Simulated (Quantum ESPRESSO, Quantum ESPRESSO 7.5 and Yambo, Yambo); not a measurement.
## Quasiparticle gap of AlAs (F-43m) in Yambo

How does a plane-wave GW calculation on AlAs (F-43m) run from the first input to the gap?

Calculated with Quantum ESPRESSO 7.5 and Yambo 5.3.0; PBE and many-body steps on it, plane waves.

**Experimental background.**

- Gap 3.018 eV: lowest direct gap at Gamma; earlier measurement quoted from literature, technique not stated; 300 K; bulk crystal (pure AlAs, literature value used as model input) (quoted in “Simultaneous Measurement of Mid-Infrared Refractive Indices in Thin-Film Heterostructures: Methodology and Results for GaAs/AlGaAs”, 2023, arxiv:2301.08293).

Report form: the programs' logs are mostly left out.

## Step 1: The starting structure

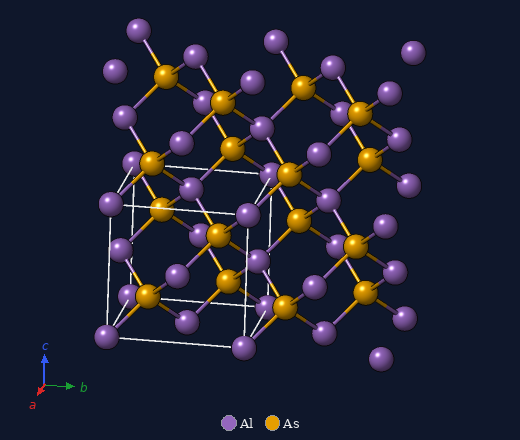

The starting structure, seen slightly off an axis (aluminium purple, arsenic orange). 1×2×2 cells are drawn. This picture shows the conventional cell, with its axes. Bonds to atoms that aren't drawn are left out. Some periodic images of atoms are drawn too.

The cell and positions come from the Crystallography Open Database and are kept as given unless a step says otherwise.

## Step 2: Ground state

This step: Quantum ESPRESSO 7.5; DFT, PBE, plane waves, norm-conserving pseudopotentials.

The ground-state density comes first.

Input file pw.in:

```
&control
  calculation = 'scf'
  prefix = 'x'
  outdir = 'o'
  pseudo_dir = 'pseudo'
/
&system
  ibrav = 0
  nat = 2
  ntyp = 2
  ecutwfc = 100.0
  nbnd = 18
  force_symmorphic = .true.
/
&electrons
  conv_thr = 1e-10
  electron_maxstep = 80
  mixing_beta = 0.5
/
ATOMIC_SPECIES
  Al 26.982 Al.upf
  As 74.922 As.upf
CELL_PARAMETERS angstrom
  0.0000000000 2.8304000000 2.8304000000
  2.8304000000 0.0000000000 2.8304000000
  2.8304000000 2.8304000000 -0.0000000000
ATOMIC_POSITIONS crystal
  Al 0.0000000000 0.0000000000 0.0000000000
  As 0.2500000000 0.2500000000 0.2500000000
K_POINTS automatic
  6 6 6 0 0 0
```

The run is started by

```console
$ OMP_NUM_THREADS=1 mpirun -n 4 pw.x -nk 4 -in pw.in > pw.out
```

Wall time 7.9 s (4 MPI ranks of Arm Neoverse V1, shared host); peak memory 0.34 GiB.

Numbers from this step:

| Item | Value |
| --- | --- |
| total energy | -8370.4302 eV |
| gap | 1.438 eV |
| k of the valence top | 0, 0, 0 |
| k of the conduction bottom | 0, -0.5, -0.5 |
| least direct gap | 2.050 eV |

The gap is indirect, with the least direct gap 0.61 eV higher.

## Step 3: Bands along the symmetry lines

The cheap functional maps the bands first; the places of the edges decide which points the dearer methods must see.

Input file pw.in:

```
&control
  calculation = 'bands'
  prefix = 'x'
  outdir = 'o'
  pseudo_dir = 'pseudo'
/
&system
  ibrav = 0
  nat = 2
  ntyp = 2
  ecutwfc = 100.0
  nbnd = 19
  force_symmorphic = .true.
/
&electrons
  conv_thr = 1e-9
  electron_maxstep = 80
  diago_full_acc = .true.
  diago_thr_init = 5e-6
/
ATOMIC_SPECIES
  Al 26.982 Al.upf
  As 74.922 As.upf
CELL_PARAMETERS angstrom
  0.0000000000 2.8304000000 2.8304000000
  2.8304000000 0.0000000000 2.8304000000
  2.8304000000 2.8304000000 -0.0000000000
ATOMIC_POSITIONS crystal
  Al 0.0000000000 0.0000000000 0.0000000000
  As 0.2500000000 0.2500000000 0.2500000000
K_POINTS crystal
  50
  0.00000000 0.00000000 0.00000000 1
  -0.06250000 -0.06250000 0.00000000 1
  -0.12500000 -0.12500000 0.00000000 1
  -0.18750000 -0.18750000 0.00000000 1
  -0.25000000 -0.25000000 0.00000000 1
  -0.31250000 -0.31250000 0.00000000 1
  -0.37500000 -0.37500000 0.00000000 1
  -0.43750000 -0.43750000 0.00000000 1
  -0.50000000 -0.50000000 0.00000000 1
  -0.48437500 -0.48437500 0.03125000 1
  -0.46875000 -0.46875000 0.06250000 1
  -0.45312500 -0.45312500 0.09375000 1
  -0.43750000 -0.43750000 0.12500000 1
  -0.42187500 -0.42187500 0.15625000 1
  -0.40625000 -0.40625000 0.18750000 1
  -0.39062500 -0.39062500 0.21875000 1
  -0.37500000 -0.37500000 0.25000000 1
  -0.37500000 0.00000000 0.37500000 1
  -0.32812500 0.00000000 0.32812500 1
  -0.28125000 0.00000000 0.28125000 1
  -0.23437500 0.00000000 0.23437500 1
  -0.18750000 0.00000000 0.18750000 1
  -0.14062500 0.00000000 0.14062500 1
  -0.09375000 0.00000000 0.09375000 1
  -0.04687500 0.00000000 0.04687500 1
  0.00000000 0.00000000 0.00000000 1
  0.00000000 0.00000000 0.06250000 1
  0.00000000 0.00000000 0.12500000 1
  0.00000000 0.00000000 0.18750000 1
  0.00000000 0.00000000 0.25000000 1
  0.00000000 0.00000000 0.31250000 1
  0.00000000 0.00000000 0.37500000 1
  0.00000000 0.00000000 0.43750000 1
  -0.00000000 -0.00000000 0.50000000 1
  -0.06250000 -0.03125000 0.46875000 1
  -0.12500000 -0.06250000 0.43750000 1
  -0.18750000 -0.09375000 0.40625000 1
  -0.25000000 -0.12500000 0.37500000 1
  -0.31250000 -0.15625000 0.34375000 1
  -0.37500000 -0.18750000 0.31250000 1
  -0.43750000 -0.21875000 0.28125000 1
  -0.50000000 -0.25000000 0.25000000 1
  -0.50000000 -0.28125000 0.21875000 1
  -0.50000000 -0.31250000 0.18750000 1
  -0.50000000 -0.34375000 0.15625000 1
  -0.50000000 -0.37500000 0.12500000 1
  -0.50000000 -0.40625000 0.09375000 1
  -0.50000000 -0.43750000 0.06250000 1
  -0.50000000 -0.46875000 0.03125000 1
  -0.50000000 -0.50000000 0.00000000 1
```

Run time: 6.7 s. Hardware: 4 MPI ranks; peak memory 0.3 GiB; 27 s of CPU time.

This step gave:

| Item | Value |
| --- | --- |
| gap | 1.438 eV |
| k of the valence top | 0, 0, 0 |
| k of the conduction bottom | -0.5, -0.5, 0 |
| least direct gap | 2.050 eV |

The gap is 1.438 eV, as in the run before at this level.

Electronic bands along the path, in eV, zero at the top of the highest filled band:

```csv
point,band 10,band 11,band 12,band 13,band 14,band 15,band 16,band 17
Γ,-11.87,0.00,0.00,0.00,2.05,4.29,4.29,4.29
X,-9.90,-5.43,-2.17,-2.17,1.44,2.30,10.32,10.32
U,-9.93,-5.17,-3.41,-1.80,2.24,4.98,8.18,8.33
jump to K,-9.93,-5.17,-3.41,-1.80,2.24,4.98,8.18,8.33
Γ,-11.87,0.00,0.00,0.00,2.05,4.29,4.29,4.29
L,-10.45,-5.57,-0.82,-0.82,2.14,4.69,4.69,7.76
W,-9.87,-5.08,-3.18,-2.82,4.33,5.65,5.71,6.07
X,-9.90,-5.43,-2.17,-2.17,1.44,2.30,10.32,10.32
```

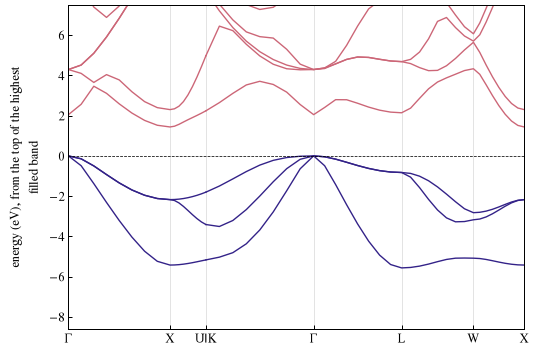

Electronic bands along the path; lines of filled and empty bands in two colours.

## Step 4: Empty states on the mesh, 4×4×4 mesh, 115 bands

The sums over transitions need many empty states on a uniform mesh; this step solves for them.

Input file pw.in:

```
&control
  calculation = 'nscf'
  prefix = 'x'
  outdir = 'o'
  pseudo_dir = 'pseudo'
/
&system
  ibrav = 0
  nat = 2
  ntyp = 2
  ecutwfc = 100.0
  nbnd = 115
  force_symmorphic = .true.
/
&electrons
  conv_thr = 1e-9
  electron_maxstep = 80
  diago_full_acc = .true.
  diago_thr_init = 5e-6
/
ATOMIC_SPECIES
  Al 26.982 Al.upf
  As 74.922 As.upf
CELL_PARAMETERS angstrom
  0.0000000000 2.8304000000 2.8304000000
  2.8304000000 0.0000000000 2.8304000000
  2.8304000000 2.8304000000 -0.0000000000
ATOMIC_POSITIONS crystal
  Al 0.0000000000 0.0000000000 0.0000000000
  As 0.2500000000 0.2500000000 0.2500000000
K_POINTS automatic
  4 4 4 0 0 0
```

Elapsed: 11 s, on 4 MPI ranks; peak memory 0.46 GiB.

This step gave:

* gap: 1.438 eV
* k of the valence top: 0, 0, 0
* k of the conduction bottom: 0, -0.5, -0.5
* least direct gap: 2.050 eV
* k points computed: 8
* lowest point of the top converged band, above the valence top: 87.2396 eV

On this mesh the gap is 1.438 eV.

## Step 5: Conversion and set-up

This step: Yambo 5.3.0; conversion and set-up on PBE, plane waves, norm-conserving pseudopotentials.

The states are converted to the many-body program's format and the q mesh is built.

The run is started by

```console
$ (cd o/x.save; p2y > p2y.log; mv SAVE ../..); yambo > setup.log
```

## Step 6: Screening and self-energy, 4×4×4 mesh, 115 bands, screening to 163.3 eV

Now the one-shot GW correction: screening in the RPA, then the self-energy of the levels asked for.

This step: G0W0 on PBE, plane waves, norm-conserving pseudopotentials.

Input file gw1.in:

```
HF_and_locXC
gw0
dyson
ppa
em1d
rim_cut
RandQpts= 1000000
RandGvec= 1 RL
EXXRLvcs= 100 Ry
VXCRLvcs= 400 Ry
Chimod= "HARTREE"
% BndsRnXp
 1 | 115 |
%
NGsBlkXp= 12 Ry
% LongDrXp
 1 | 1 | 1 |
%
% GbndRnge
 1 | 115 |
%
DysSolver= "n"
ExtendOut
PPAPntXp= 27.21138 eV
% QPkrange
 1 | 1 | 12 | 15 |
 7 | 7 | 12 | 15 |
%
```

The run is started by

```console
$ OMP_NUM_THREADS=1 mpirun -n 4 yambo -F gw1.in -J gw1 -C gw1 > gw1.log
```

This step gave:

```yaml
g0w0_gap_on_the_points_computed: 1.956 eV
starting_gap_on_the_mesh: 1.438 eV
k_of_the_valence_top: 0, 0, 0
k_of_the_conduction_bottom: 0, -0.5, -0.5
least_direct_g0w0_gap_on_the_computed_points: 2.821 eV
z_at_the_valence_top: 0.7874
z_at_the_conduction_bottom: 0.8042
```

The gap on the mesh goes from 1.44 eV to 1.96 eV, a correction of +0.52 eV.

Limits: finite bands, cutoff and mesh; no spin-orbit coupling; coarse k mesh. v1 is the top filled band, c1 the lowest empty one. Levels before and after the correction, in eV, zero at the valence-band top of each column:

```csv
,conduction bottom,valence top
Kohn-Sham,1.44,0.00
G0W0,1.96,0.00
```

```csv
,level,energy (eV)
Kohn-Sham,Γ v2-v1,0.000
Kohn-Sham,Γ c1,2.050
Kohn-Sham,Γ c2,4.292
Kohn-Sham,(0 -0.5 -0.5) v2-v1,-2.173
Kohn-Sham,(0 -0.5 -0.5) c1,1.438
Kohn-Sham,(0 -0.5 -0.5) c2,2.301
G0W0,Γ v2-v1,0.000
G0W0,Γ c1,2.821
G0W0,Γ c2,4.972
G0W0,(0 -0.5 -0.5) v2-v1,-2.372
G0W0,(0 -0.5 -0.5) c1,1.956
G0W0,(0 -0.5 -0.5) c2,2.946
```

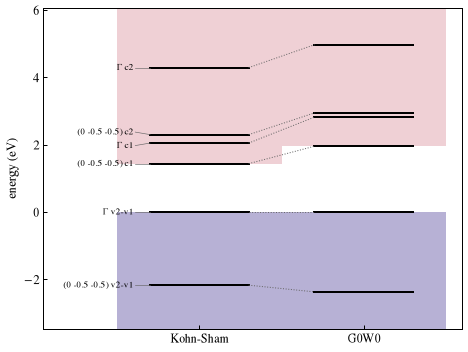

Levels before and after the correction. Shaded: valence and conduction bands.

## Step 7: Where the time went

Times are wall times on the hardware named with each run, good to a factor of about two.

```csv
step,time,memory (GiB)
ground state,7.9 s,0.34
bands along the symmetry lines,6.7 s,0.3
empty states on the mesh,11 s,0.46
```

## Step 8: Summary of results

```
PBE gap              : 1.44 eV, indirect
G0W0 gap on the mesh : 1.96 eV
GW settings          : 4×4×4 mesh, 115 bands, screening to 163.3 eV, Godby-Needs plasmon pole
known limits         : not at the basis limit; no spin-orbit coupling; coarse k mesh
```

What this shows: G0W0 moves the gap on the mesh from 1.44 eV to 1.96 eV (+0.52 eV), with Z of 0.79 and 0.80 at the edges. Only 2 of the mesh's irreducible points were corrected, so a valley elsewhere could overtake. The dearest step here is «screening and self-energy». Against experiment, by G0W0@PBE: the direct gap of 2.82 eV lies −0.20 eV from the measured 3.018 eV (direct, 300 K, quoted 2023). An exciton line or allowed optical edge lies below the quasiparticle gap by the binding energy; a forbidden edge can push the onset above it. The calculation has static nuclei and no excitons; a measured gap holds zero-point and thermal motion, which mostly lowers it. Bands and cutoff are finite, so the gap is not at the basis limit. The miss can reach some tenths of an eV and take either sign; the mesh is an error of its own. In the G0W0 run levels were corrected at 2 k points alone, so a gap called «on the mesh» is the least over those, and an edge elsewhere would be missed. The 4×4×4 mesh is coarse for this cell, which bears on the long-range parts of exchange and screening. The many-body steps are scalar-relativistic: spin-orbit coupling is not in them.

[Paths, hosts, dates, memory and timing lines, banners, echoed tables and standing remarks are left out of the program output.]

[Logs are printed without paths, hosts, clocks, repeated set-up lines and the standing remarks that a program may print on its own settings, such as how far it seeks lower states.]

[Runs of the session that timed out or met a known fault of the program may be left out.]

[Hosts, paths, dates, database ids (printed as entryN), source tags and the programs' standing remarks are cut or masked in the printed files.]
